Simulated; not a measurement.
**Ta$_{2}$C: geometry relaxation (part 1 of 2)**

- system: Ta$_{2}$C (P-3m1, 3 atoms in the cell)
- method: DFT PBEsol, scalar-relativistic, plane waves, PAW, no spin polarisation

The structure derives from an entry of the Crystallography Open Database. It belongs to a series of runs on one base structure; here: relaxed at 3 GPa. Figures and captions count atoms from 1; the log counts them from 0 in places.

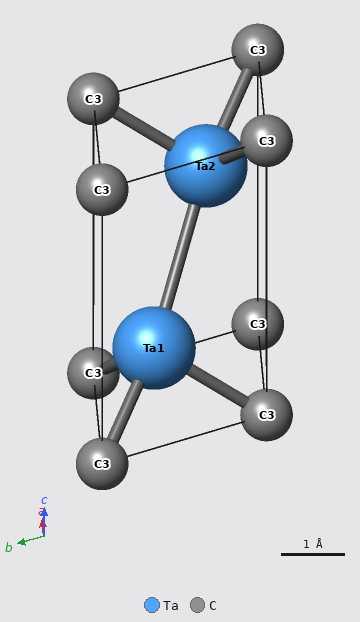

The input geometry (ball-and-stick view of the cell of the calculation, seen at an oblique angle; atoms are numbered from 1 in the order of the input).

Input
```yaml
crystal:
  lattice:
    - [3.0958855143, 0.0, 0.0]
    - [-1.5479427572, 2.6811155025, 0.0]
    - [0.0, 0.0, 4.9201740837]
  atoms:
    - { symbol: Ta, position: [0.3333333333, 0.6666666667, 0.2528276349] }
    - { symbol: Ta, position: [0.6666666667, 0.3333333333, 0.7471723651] }
    - { symbol: C, position: [0.0, 0.0, 0.0] }
basis:
  ecutwfc: 420
kpoints:
  mp_grid: { grid: [18, 18, 8] }
hamiltonian:
  xc: pbesol
scf:
  occupations: { method: fermi_dirac, width: 0.15 }
output:
  forces: true
  stress: true
  eigenvalues: true
relax:
  adjacent_minimum: "off"
  f_tol: 0.001
  max_steps: 60
  cell: { stress_tol: 0.02, p_target: 3.0 }
```

Run on 1 thread of AMD EPYC (Zen 3), 192 GiB of memory available, shared host.

Command:
```bash
dft run input.yaml --threads 1 --pin off --max-ram 3072MiB --backend cpu --events-out ev --progress --plain --runs-dir out
```

Log
```
band count auto-derived: 20 (N_el = 30.0; filled up to band 15; 19 by the electrons, moments and atoms)
Engine: dft, x86_64-unknown-linux-gnu
Pseudopotentials: kind: paw
Pseudopotential: Ta, paw, valence charge 13, recommended cutoff 420 eV (normal), Ta.paw
Pseudopotential: C, paw, valence charge 4, recommended cutoff 420 eV (normal), C.paw
Functional definition: PBEsol
  exchange = pbesol_x
  correlation = pbesol_c
Crystal: 3 atoms, lattice volume = 40.840 Å³
Basis set: ecut = 420 eV, 785 PW (Γ), exchange–correlation on 48×48×72 points (8 copies of the dense FFT grid, shifted against one another)
Bands: 20, of which v1, the nominal top of the filled ones, is band 15 counted from 1 (14 counted from 0)
Symmetry: 12 space group operations
Space group: P-3m1 (ITA 164), of the structure as read, at distance tolerance 3.4e-5 Å
k-points: 266 of 2592
Non-local potential: Ta, projectors of the file, l = 0: 3, l = 1: 2, l = 2: 2, l = 3: 1
Non-local potential: C, projectors of the file, l = 0: 2, l = 1: 2, l = 2: 1
PAW form: soft (Blöchl's): semilocal exchange-correlation on the pseudo side does not see the compensation charge
PAW frozen core: Ta, regenerated for the run's functional, and the local potential with it (the file was generated under x = pbe(κ = 0.804, μ = 0.2195149727645171), c = pbe(β = 0.06672455060314922))
PAW frozen core: C, regenerated for the run's functional, and the local potential with it (the file was generated under x = pbe(κ = 0.804, μ = 0.2195149727645171), c = pbe(β = 0.06672455060314922))
PAW one-centre angular grid: Ta, 590 points (default); XC on 64 Gauss nodes
PAW one-centre angular grid: C, 110 points (default); XC on 64 Gauss nodes
Initial density: superposition of atomic densities (neutral atoms: chi_scale 0, normalization atom), corrected by the library's trained network
Initial wavefunctions: pseudopotential atomic-orbital guess
Functional: x = pbesol(κ = 0.804, μ = 0.12345679012345678), c = pbesol(β = 0.046)
SCF iter   1: F=—  HF=-19861.705378 eV  |F-HF|=—  |Δ(HF+E_count)|=         —  Δρ=5.30e-3  dr2=7.81e-3  ethr=1.77e-3  ⟨swp⟩=5.0  Hψ=23628  notcnv=0
preconditioner: auto → Kerker (q_TF=auto, 2.592 Å⁻¹)  [metal: Δε(μ)=0.002 eV  Ē_g=7.609 eV  σ=0.150 eV  W_gap=0.00  n_scr=10 (ndim 8)  ℏωp=21.7 eV  f_vac=0.000  D(μ)=0.81/eV (n_scr^D=2)]
SCF iter   2: F=—  HF=-19861.703878 eV  |F-HF|=—  |Δ(HF+E_count)|=   1.50e-3  Δρ=3.21e-3  dr2=3.01e-3  ethr=2.60e-5  ⟨swp⟩=1.1  Hψ=7530  notcnv=0
SCF iter   3: F=—  HF=-19861.703173 eV  |F-HF|=—  |Δ(HF+E_count)|=   7.04e-4  Δρ=3.66e-4  dr2=4.63e-5  ethr=1.00e-5  ⟨swp⟩=2.0  Hψ=6126  notcnv=0
SCF iter   4: F=—  HF=-19861.703157 eV  |F-HF|=—  |Δ(HF+E_count)|=   1.69e-5  Δρ=9.40e-5  dr2=3.69e-6  ethr=1.54e-7  ⟨swp⟩=2.6  Hψ=8343  notcnv=0
SCF iter   5: F=—  HF=-19861.703156 eV  |F-HF|=—  |Δ(HF+E_count)|=   9.56e-7  Δρ=2.47e-5  dr2=2.87e-7  ethr=1.23e-8  ⟨swp⟩=2.0  Hψ=7001  notcnv=0
SCF iter   6: F=-19861.703156 eV  HF=-19861.703156 eV  |F-HF|=1.90e-8  |Δ(HF+E_count)|=   6.51e-8  Δρ=7.82e-6  dr2=3.07e-8  ethr=3.33e-10  ⟨swp⟩=5.2  Hψ=18788  notcnv=0
SCF 1 converged in 6 iterations: F = -19861.703156 eV  dr2 = 3.07e-8
  greatest PAW one-centre occupation: 1.000 electrons in one spin orbital (limit 2), on the Ta atom at site 1 (counted from 0), in its partial waves of l = 0
relax step   1: F+E_penalty+E_count = -19861.70315551 eV  Δ(F+E_penalty+E_count) = +0.000e0 eV  max|allowed force component| = 6.646e-5 eV/Å  Δτ_max = 0.0000 Å  P = +0.001 GPa  Ω = 40.840 Å³  (6 SCF iters, dr2 threshold 1.00e-7 eV, accepted)
Crystal: 3 atoms, lattice volume = 39.028 Å³
Basis set: ecut = 420 eV, 761 PW (Γ), exchange–correlation on 48×48×72 points (8 copies of the dense FFT grid, shifted against one another)
Initial density: handed on by an earlier stage of this run
Initial wavefunctions: those handed on with the density
iter 1 solved again at ethr=7.83e-5 eV; its pass at ethr=3.10e-3 eV (dr2=2.35e-2 eV) is discarded
SCF iter   1: F=—  HF=-19861.607857 eV  |F-HF|=—  |Δ(HF+E_count)|=         —  Δρ=5.54e-3  dr2=2.45e-2  ethr=7.83e-5  ⟨swp⟩=1.0  Hψ=33124  notcnv=0
preconditioner: auto → Kerker (q_TF=auto, 2.611 Å⁻¹)  [metal: Δε(μ)=0.033 eV  Ē_g=7.785 eV  σ=0.150 eV  W_gap=0.06  n_scr=10 (ndim 8)  ℏωp=22.2 eV  f_vac=0.000  D(μ)=0.79/eV (n_scr^D=2)]
SCF iter   2: F=—  HF=-19861.604640 eV  |F-HF|=—  |Δ(HF+E_count)|=   3.22e-3  Δρ=3.33e-3  dr2=9.79e-3  ethr=7.83e-5  ⟨swp⟩=1.0  Hψ=5320  notcnv=0
SCF iter   3: F=—  HF=-19861.602037 eV  |F-HF|=—  |Δ(HF+E_count)|=   2.60e-3  Δρ=5.76e-4  dr2=3.56e-4  ethr=3.26e-5  ⟨swp⟩=2.0  Hψ=6902  notcnv=0
SCF iter   4: F=—  HF=-19861.601955 eV  |F-HF|=—  |Δ(HF+E_count)|=   8.13e-5  Δρ=2.51e-4  dr2=2.09e-5  ethr=1.19e-6  ⟨swp⟩=2.0  Hψ=7198  notcnv=0
SCF iter   5: F=—  HF=-19861.601951 eV  |F-HF|=—  |Δ(HF+E_count)|=   4.48e-6  Δρ=4.41e-5  dr2=9.73e-7  ethr=6.96e-8  ⟨swp⟩=2.0  Hψ=7004  notcnv=0
SCF iter   6: F=-19861.601950 eV  HF=-19861.601951 eV  |F-HF|=3.78e-8  |Δ(HF+E_count)|=   2.12e-7  Δρ=8.68e-6  dr2=5.48e-8  ethr=1.00e-9  ⟨swp⟩=6.2  Hψ=22685  notcnv=0
SCF 2 converged in 6 iterations: F = -19861.601950 eV  dr2 = 5.48e-8
relax step   2: F+E_penalty+E_count = -19861.60195049 eV  Δ(F+E_penalty+E_count) = +1.012e-1 eV  max|allowed force component| = 9.674e-1 eV/Å  Δτ_max = 0.0394 Å  P = +12.019 GPa  Ω = 39.028 Å³  energy of the carried Pulay correction = +2.162e-3 eV  (6 SCF iters, dr2 threshold 3.00e-7 eV, rejected (line search))
Crystal: 3 atoms, lattice volume = 40.472 Å³
Basis set: ecut = 420 eV, 773 PW (Γ), exchange–correlation on 48×48×72 points (8 copies of the dense FFT grid, shifted against one another)
iter 1 solved again at ethr=7.63e-5 eV; its pass at ethr=3.10e-3 eV (dr2=2.29e-2 eV) is discarded
SCF iter   1: F=—  HF=-19861.705950 eV  |F-HF|=—  |Δ(HF+E_count)|=         —  Δρ=4.96e-3  dr2=2.28e-2  ethr=7.63e-5  ⟨swp⟩=1.0  Hψ=32752  notcnv=0
preconditioner: auto → Kerker (q_TF=auto, 2.595 Å⁻¹)  [metal: Δε(μ)=0.018 eV  Ē_g=7.671 eV  σ=0.150 eV  W_gap=0.03  n_scr=10 (ndim 8)  ℏωp=21.8 eV  f_vac=0.000  D(μ)=0.85/eV (n_scr^D=2)]
SCF iter   2: F=—  HF=-19861.703021 eV  |F-HF|=—  |Δ(HF+E_count)|=   2.93e-3  Δρ=2.95e-3  dr2=8.59e-3  ethr=7.59e-5  ⟨swp⟩=1.0  Hψ=5322  notcnv=0
SCF iter   3: F=—  HF=-19861.700787 eV  |F-HF|=—  |Δ(HF+E_count)|=   2.23e-3  Δρ=6.89e-4  dr2=6.17e-4  ethr=2.86e-5  ⟨swp⟩=2.1  Hψ=6832  notcnv=0
SCF iter   4: F=—  HF=-19861.700647 eV  |F-HF|=—  |Δ(HF+E_count)|=   1.41e-4  Δρ=2.66e-4  dr2=3.32e-5  ethr=2.06e-6  ⟨swp⟩=2.0  Hψ=7173  notcnv=0
SCF iter   5: F=—  HF=-19861.700634 eV  |F-HF|=—  |Δ(HF+E_count)|=   1.23e-5  Δρ=5.99e-5  dr2=2.60e-6  ethr=1.11e-7  ⟨swp⟩=2.0  Hψ=7136  notcnv=0
SCF iter   6: F=—  HF=-19861.700634 eV  |F-HF|=—  |Δ(HF+E_count)|=   6.08e-7  Δρ=9.76e-6  dr2=6.22e-8  ethr=8.66e-9  ⟨swp⟩=2.0  Hψ=7200  notcnv=0
SCF iter   7: F=—  HF=-19861.700634 eV  |F-HF|=—  |Δ(HF+E_count)|=   2.13e-8  Δρ=1.99e-6  dr2=2.52e-9  ethr=2.07e-10  ⟨swp⟩=2.1  Hψ=7178  notcnv=0
SCF iter   8: F=—  HF=-19861.700634 eV  |F-HF|=—  |Δ(HF+E_count)|=  7.82e-10  Δρ=2.59e-7  dr2=2.73e-11  ethr=8.39e-12  ⟨swp⟩=2.0  Hψ=7165  notcnv=0
SCF iter   9: F=-19861.700634 eV  HF=-19861.700634 eV  |F-HF|=1.09e-11  |Δ(HF+E_count)|=  2.55e-11  Δρ=4.19e-8  dr2=5.30e-13  ethr=1.00e-12  ⟨swp⟩=6.0  Hψ=22389  notcnv=0
SCF 3 converged in 9 iterations: F = -19861.700634 eV  dr2 = 5.30e-13
relax step   3: F+E_penalty+E_count = -19861.70063363 eV  Δ(F+E_penalty+E_count) = +2.522e-3 eV  max|allowed force component| = 5.320e-2 eV/Å  Δτ_max = 0.0041 Å  P = +2.391 GPa  Ω = 40.472 Å³  energy of the carried Pulay correction = +4.316e-4 eV  (9 SCF iters, accepted)
Crystal: 3 atoms, lattice volume = 40.424 Å³
iter 1 solved again at ethr=5.88e-7 eV; its pass at ethr=3.10e-3 eV (dr2=1.76e-4 eV) is discarded
SCF iter   1: F=—  HF=-19861.699994 eV  |F-HF|=—  |Δ(HF+E_count)|=         —  Δρ=4.20e-4  dr2=1.65e-4  ethr=5.88e-7  ⟨swp⟩=2.0  Hψ=30539  notcnv=0
preconditioner: auto → Kerker (q_TF=auto, 2.596 Å⁻¹)  [metal: Δε(μ)=0.015 eV  Ē_g=7.662 eV  σ=0.150 eV  W_gap=0.02  n_scr=10 (ndim 8)  ℏωp=21.9 eV  f_vac=0.000  D(μ)=0.82/eV (n_scr^D=2)]
SCF iter   2: F=—  HF=-19861.699962 eV  |F-HF|=—  |Δ(HF+E_count)|=   3.21e-5  Δρ=1.55e-4  dr2=3.31e-5  ethr=5.51e-7  ⟨swp⟩=2.0  Hψ=6408  notcnv=0
SCF iter   3: F=—  HF=-19861.699955 eV  |F-HF|=—  |Δ(HF+E_count)|=   7.29e-6  Δρ=5.77e-5  dr2=4.95e-6  ethr=1.10e-7  ⟨swp⟩=2.1  Hψ=6306  notcnv=0
SCF iter   4: F=-19861.699953 eV  HF=-19861.699953 eV  |F-HF|=2.82e-8  |Δ(HF+E_count)|=   1.63e-6  Δρ=9.73e-6  dr2=4.85e-8  ethr=1.00e-9  ⟨swp⟩=4.2  Hψ=22810  notcnv=0
SCF 4 converged in 4 iterations: F = -19861.699953 eV  dr2 = 4.85e-8
relax step   4: F+E_penalty+E_count = -19861.69995310 eV  Δ(F+E_penalty+E_count) = +6.805e-4 eV  max|allowed force component| = 2.573e-4 eV/Å  Δτ_max = 0.0012 Å  P = +2.849 GPa  Ω = 40.424 Å³  energy of the carried Pulay correction = +4.882e-4 eV  (4 SCF iters, dr2 threshold 3.00e-7 eV, accepted)
Crystal: 3 atoms, lattice volume = 40.400 Å³
iter 1 solved again at ethr=1.01e-8 eV; its pass at ethr=3.10e-3 eV (dr2=3.04e-6 eV) is discarded
SCF iter   1: F=—  HF=-19861.699578 eV  |F-HF|=—  |Δ(HF+E_count)|=         —  Δρ=1.01e-4  dr2=3.84e-6  ethr=1.01e-8  ⟨swp⟩=3.2  Hψ=32985  notcnv=0
preconditioner: auto → Kerker (q_TF=auto, 2.596 Å⁻¹)  [metal: Δε(μ)=0.012 eV  Ē_g=7.663 eV  σ=0.150 eV  W_gap=0.02  n_scr=10 (ndim 8)  ℏωp=21.9 eV  f_vac=0.000  D(μ)=0.82/eV (n_scr^D=2)]
SCF iter   2: F=—  HF=-19861.699573 eV  |F-HF|=—  |Δ(HF+E_count)|=   5.83e-6  Δρ=5.14e-5  dr2=1.20e-6  ethr=1.01e-8  ⟨swp⟩=2.0  Hψ=6435  notcnv=0
SCF iter   3: F=-19861.699572 eV  HF=-19861.699572 eV  |F-HF|=6.92e-8  |Δ(HF+E_count)|=   4.15e-7  Δρ=1.08e-5  dr2=9.31e-8  ethr=6.14e-10  ⟨swp⟩=3.1  Hψ=21062  notcnv=0
SCF 5 converged in 3 iterations: F = -19861.699572 eV  dr2 = 9.31e-8
relax step   5: F+E_penalty+E_count = -19861.69957203 eV  Δ(F+E_penalty+E_count) = +3.811e-4 eV  max|allowed force component| = 9.014e-4 eV/Å  Δτ_max = 0.0001 Å  P = +3.015 GPa  Ω = 40.400 Å³  energy of the carried Pulay correction = +5.168e-4 eV  (3 SCF iters, dr2 threshold 1.84e-7 eV, accepted)
Crystal: 3 atoms, lattice volume = 40.401 Å³
iter 1 solved again at ethr=4.71e-10 eV; its pass at ethr=3.10e-3 eV (dr2=1.41e-7 eV) is discarded
SCF iter   1: F=—  HF=-19861.699610 eV  |F-HF|=—  |Δ(HF+E_count)|=         —  Δρ=1.03e-5  dr2=1.39e-7  ethr=4.71e-10  ⟨swp⟩=2.0  Hψ=30531  notcnv=0
preconditioner: auto → Kerker (q_TF=auto, 2.596 Å⁻¹)  [metal: Δε(μ)=0.012 eV  Ē_g=7.662 eV  σ=0.150 eV  W_gap=0.02  n_scr=10 (ndim 8)  ℏωp=21.9 eV  f_vac=0.000  D(μ)=0.82/eV (n_scr^D=2)]
SCF iter   2: F=—  HF=-19861.699605 eV  |F-HF|=—  |Δ(HF+E_count)|=   4.94e-6  Δρ=5.87e-6  dr2=4.60e-8  ethr=4.64e-10  ⟨swp⟩=1.9  Hψ=5652  notcnv=0
SCF iter   3: F=—  HF=-19861.699605 eV  |F-HF|=—  |Δ(HF+E_count)|=   1.29e-8  Δρ=2.28e-6  dr2=7.12e-9  ethr=1.53e-10  ⟨swp⟩=2.0  Hψ=6637  notcnv=0
SCF iter   4: F=-19861.699605 eV  HF=-19861.699605 eV  |F-HF|=5.09e-11  |Δ(HF+E_count)|=   1.94e-9  Δρ=3.68e-7  dr2=1.04e-10  ethr=3.58e-12  ⟨swp⟩=3.0  Hψ=19815  notcnv=0
SCF 6 converged in 4 iterations: F = -19861.699605 eV  dr2 = 1.04e-10
```

Timing: the PBEsol cell relaxation behind this (3 atoms in its input) took 2.2 min (wall time) on one thread of AMD EPYC 7R43 (Zen 3). The machine was shared with other jobs. The program was a development build.
